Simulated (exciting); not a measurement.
# Core excitons at the Br K edge of MgBr2, part 2 of 2

How far do the exchange and direct terms reshape the Br K edge of MgBr2?

exciting sodium; X-ray absorption, core-level Bethe-Salpeter equation, exchange and statically screened direct term, Tamm-Dancoff, all-electron LAPW+lo LDA.

So far. Step 6 (Exchange alone): Maxima (height): 6.5 eV (0.88) and 14.7 eV (0.65). The spectrum is that of the independent-particle run within 1 %. Step 7 (Direct term alone): Maxima (height): 0.0 eV (0.99), 2.4 eV (1.00) and 13.2 eV (0.54). The spectrum is that of the singlet run within 1 %.

The database entry behind the starting cell has ideal inner coordinates that were not refined, so it need not match the best structure at ambient conditions.

## (9) Coarser mesh

Changed against the first singlet run: k mesh from 5×5×2 to 3×3×1.

File input.xml:

```
<input>
  <title>MgBr2</title>
  <structure speciespath="." autormt="false" epslat="1.0e-5">
    <crystal>
      <basevect>7.1998565335 0.0000000000 0.0000000000</basevect>
      <basevect>-3.5999282668 6.2352586616 0.0000000000</basevect>
      <basevect>0.0000000000 0.0000000000 11.8296855380</basevect>
    </crystal>
    <species speciesfile="Br.xml" rmt="2.300">
      <atom coord="0.6666666667 0.3333333333 0.7500000000"/>
      <atom coord="0.3333333333 0.6666666667 0.2500000000"/>
    </species>
    <species speciesfile="Mg.xml" rmt="2.300">
      <atom coord="0.0000000000 0.0000000000 0.0000000000"/>
    </species>
  </structure>
  <groundstate do="skip" xctype="LDA_PW" ngridk="5 5 2" rgkmax="7" gmaxvr="14" nempty="8" swidth="0.001" maxscl="100" epsengy="1e-5"/>
  <xs xstype="BSE" ngridk="3 3 1" ngridq="3 3 1" vkloff="0.097 0.273 0.493" rgkmax="7" nempty="32" gqmax="3" lmaxapwwf="5" lmaxemat="2" broad="0.04630" tevout="true">
    <energywindow intv="487.868 489.485" points="439"/>
    <screening screentype="full" nempty="55"/>
    <BSE xas="true" xasspecies="1" xasatom="1" xasedge="K" bsetype="singlet" nstlxas="1 28"/>
    <qpointset>
      <qpoint>0 0 0</qpoint>
    </qpointset>
    <plan>
      <doonly task="xsgeneigvec"/>
      <doonly task="writepmatxs"/>
      <doonly task="scrgeneigvec"/>
      <doonly task="scrwritepmat"/>
      <doonly task="screen"/>
      <doonly task="scrcoulint"/>
      <doonly task="exccoulint"/>
    </plan>
  </xs>
</input>
```

File input.xml for the last start (plan only):

```
  <plan>
    <doonly task="bse"/>
  </plan>
```

On the command line:

```bash
OMP_NUM_THREADS=1 mpirun -n 4 exciting
OMP_NUM_THREADS=4 exciting
```

Numbers of over 12 decimals in the logs are rounded to 6 here.

The program printed:

```text
| EXCITING SODIUM started for task xsgeneigvec ( 301)                          =
One-shot GS runs for BSE calculations
One-shot GS runs for k+qmt/2 grids
Info(xsgeneigvec): Generating eigenvectors for Q-point      1
Info(xsgeneigvec): Generation of eigenvectors finished
| EXCITING SODIUM started for task writepmatxs ( 320)                          =
Info(writepmatxs): Momentum matrix elements finished
| EXCITING SODIUM started for task scrgeneigvec ( 401)                         =
One-shot GS runs for BSE calculations
One-shot GS runs for k+qmt/2 grids
[...]
Info(setup_bse_block): Setting up RR part of hamiltonian
Info(setup_bse_block): Singlet spin state
Info(bse): Diagonalizing RR Hamiltonian (TDA)
Info(bse): Invoking Lapack routine ZHEEVR
       504 eigen solutions found in the interval:
         i1=       1 i2=     504
Info(bse): Writing excition energies and oscillator strengths to text file.
Info(makespectrum_dist): Making spectrum using formula for coupling with time reversed AR basis.
Info(makespectrum_dist): Using formalism for vanishing momentum transfer.
Info(writederived): Writing quantities derived from the macroscopic dielectric function.
Info(bselauncher): Spectrum finished for iqmt=  1
Info(bselauncher): All done for BSE type singlet
```

Run time: 2.2 min. Hardware: 4 MPI ranks of Arm Neoverse V1, shared host.

These settings are cheaper. Against the singlet run the r.m.s. difference is 6 %. The highest maximum lies at 3.6 eV (1.00), against 2.4 eV (1.00). The first bright state moves from -0.73 to -0.63 eV. The lowest bare transition of this run lies at 1.10 eV, against 0.82. A coarse mesh samples few band energies, and it inflates the long-range part of the attraction.

```csv
E (eV),first run,this run
-11.0,0.03,0.03
-10.0,0.03,0.03
-9.0,0.04,0.04
-8.0,0.05,0.05
-7.0,0.06,0.06
-6.0,0.07,0.07
-5.0,0.10,0.10
-4.0,0.14,0.14
-3.0,0.22,0.22
-2.0,0.39,0.39
-1.0,0.75,0.76
0.0,0.99,1.00
1.0,0.96,0.89
2.0,0.99,0.89
3.0,0.99,0.97
4.0,0.95,0.99
5.0,0.87,0.90
6.0,0.71,0.76
7.0,0.57,0.61
8.0,0.51,0.54
9.0,0.51,0.48
10.0,0.49,0.48
11.0,0.48,0.50
12.0,0.50,0.51
13.0,0.54,0.49
14.0,0.52,0.48
15.0,0.48,0.50
16.0,0.45,0.52
17.0,0.43,0.46
18.0,0.40,0.39
```

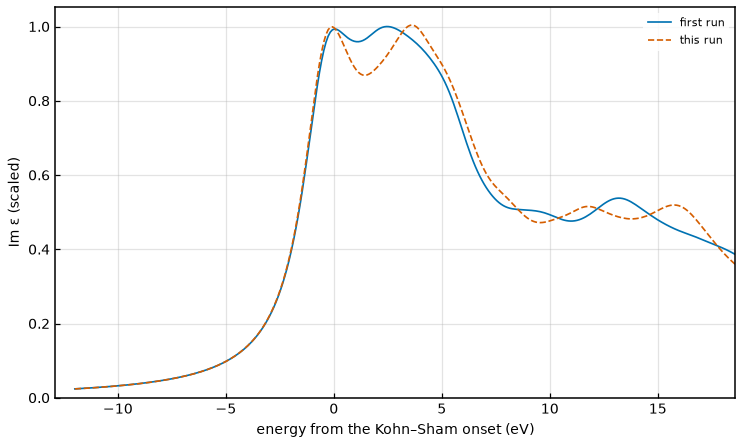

This run beside the first singlet run.

## (10) The levels of theory side by side

```csv
level,curve passes 0.15 (eV),highest maximum (eV),its height
IP,-0.8,6.5,0.88
RPA,-0.8,6.5,0.88
direct only,-3.8,2.4,1.00
singlet,-3.8,2.4,1.00
```

```csv
E (eV),IP,RPA,direct only,singlet
-11.0,0.02,0.02,0.03,0.03
-10.0,0.02,0.02,0.03,0.03
-9.0,0.02,0.02,0.04,0.04
-8.0,0.03,0.03,0.05,0.05
-7.0,0.03,0.03,0.06,0.06
-6.0,0.03,0.03,0.07,0.07
-5.0,0.04,0.04,0.10,0.10
-4.0,0.05,0.05,0.14,0.14
-3.0,0.07,0.07,0.22,0.22
-2.0,0.09,0.09,0.39,0.39
-1.0,0.14,0.14,0.75,0.75
0.0,0.23,0.23,0.99,0.99
1.0,0.41,0.41,0.96,0.96
2.0,0.58,0.58,0.99,0.99
3.0,0.66,0.66,0.99,0.99
4.0,0.77,0.77,0.95,0.95
5.0,0.83,0.83,0.87,0.87
6.0,0.87,0.87,0.71,0.71
7.0,0.85,0.85,0.57,0.57
8.0,0.73,0.73,0.51,0.51
9.0,0.64,0.64,0.51,0.51
10.0,0.60,0.60,0.49,0.49
11.0,0.57,0.57,0.48,0.48
12.0,0.54,0.54,0.50,0.50
13.0,0.57,0.57,0.54,0.54
14.0,0.63,0.63,0.52,0.52
15.0,0.65,0.65,0.48,0.48
16.0,0.63,0.63,0.45,0.45
17.0,0.62,0.62,0.43,0.43
18.0,0.62,0.62,0.40,0.40
```

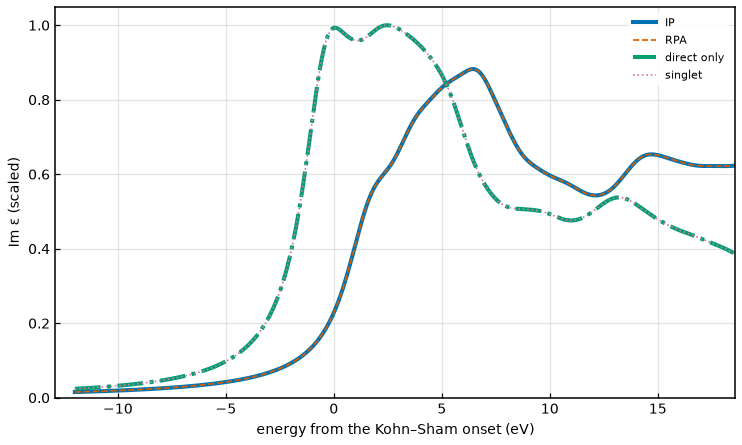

The spectrum at each level.

## (11) Outcome

```json
{
  "absorber and edge": "Br K, atom 1",
  "surroundings": "nearest neighbours 3 Mg at 2.70 Å (site symmetry 3m)",
  "first bright state": "-0.73 eV from the Kohn–Sham onset, on this mesh",
  "highest maximum": "2.4 eV",
  "cost of the BSE run": "12 min on 4 MPI ranks of Arm Neoverse V1, shared host; the last task ran on as many threads"
}
```

What this shows: Is a core exciton bound? Yes on this mesh: the first bright state (over 5 % of the brightest) lies at -0.73 eV from the Kohn–Sham onset and at -1.55 eV from the lowest bare transition of its own mesh. Exchange alone changes the independent-particle spectrum by 0.0 % r.m.s. Leaving exchange out of the full kernel changes the spectrum by 0.0 % r.m.s. A mesh of 50 points doesn't converge binding energies, and fine structure above the first lines is partly noise of the mesh. The kernel cutoff is low for a compact core orbital, so the effect of exchange is a lower bound. The zero comes from the unshifted 5×5×2 ground-state mesh; it is exact only where the band minimum lies on that mesh. The Kohn–Sham onset, 13288 eV, is no photon energy: the scale needs a rigid shift. No quasiparticle correction widens the gap or stretches the bands. Vibrations and energy-dependent lifetimes are left out. The structure is a published determination, not relaxed.

[Banner, clock and machine lines of the logs are left out without a mark of their own.]

[Logs are printed without paths, hosts, clocks, repeated set-up lines and the standing remarks that a program may print on its own settings, such as how far it seeks lower states.]

[Hosts, paths, dates, database ids (printed as entryN), source tags and the programs' standing remarks are cut or masked in the printed files.]
